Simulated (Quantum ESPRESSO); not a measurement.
# Vibrational modes of ScGa₃

ScGa₃ (space group Pm3̄m, No. 221). Drawn are three of the zone-centre modes. The arrows give direction and relative size of each atom's displacement. Modes computed with LDA in Quantum ESPRESSO by linear response (a plane-wave cutoff of 680 eV and 10 × 10 × 10 k-points), at the computed lattice constants.

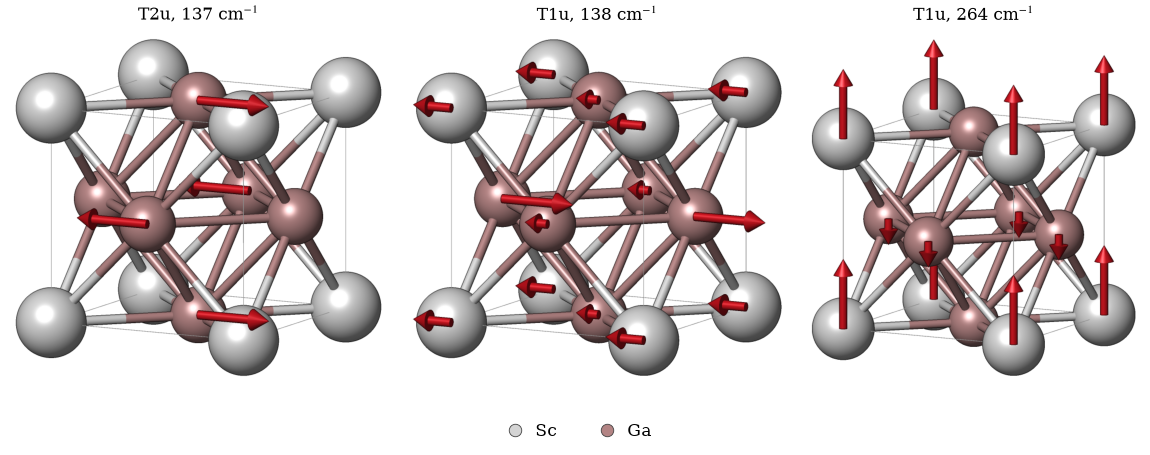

- The T2u mode at 137 cm⁻¹ is threefold, so the motion can also point elsewhere; in it only Ga atoms move.
- The T1u mode at 138 cm⁻¹ is threefold, so the motion can also point elsewhere; in it Ga has 86 % of the kinetic energy.
- The T1u mode at 264 cm⁻¹ is threefold, so the motion can also point elsewhere; in it Sc has 69 % of the kinetic energy.

Wall times in the study that this comes from, which may hold more runs than are used here (LDA, ScGa3, 4 atoms, k-mesh 10×10×10, cutoff 50 Ry), all on 4 MPI ranks of Arm Neoverse V1, shared host:

| program | run | wall time |
| --- | --- | --- |
| Quantum ESPRESSO's pw.x | SCF | 35 s |
| Quantum ESPRESSO's ph.x | phonons by linear response | 20 min |

Each time is that of one step. Some steps read the files of earlier runs, which need not all be listed here.

[This study's Quantum ESPRESSO runs used version 7.5.]
